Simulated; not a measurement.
# Neighbours in K₂Se, shell by shell

K₂Se in the cubic space group Fm3̄m, with a = 7.745 Å. Cell and atoms were relaxed with PBE.

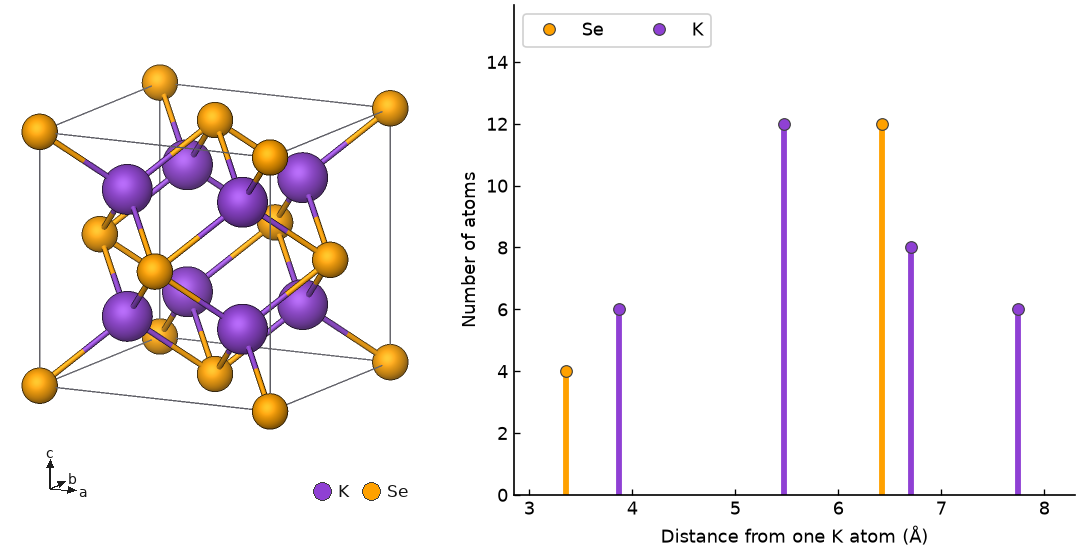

Counting outward from one K, the atoms come in shells: 4 Se at 3.35 Å, 6 K at 3.87 Å, 12 K at 5.48 Å and 12 Se at 6.42 Å. A pair distribution function has its peaks at these distances, each broadened by the atoms' motion. The nearest other K atoms lie 3.87 Å away, 1.15 times as far as the first shell.

| distance (Å) | element | atoms |
| --- | --- | --- |
| 3.354 | Se | 4 |
| 3.872 | K | 6 |
| 5.477 | K | 12 |
| 6.422 | Se | 12 |
| 6.707 | K | 8 |
| 7.745 | K | 6 |

The run (cell relaxation, PBE, K2Se, 3 atoms, k-mesh 6×6×6, cutoff 420 eV) took 2.5 s on 4 threads of Arm Neoverse V2, shared host.
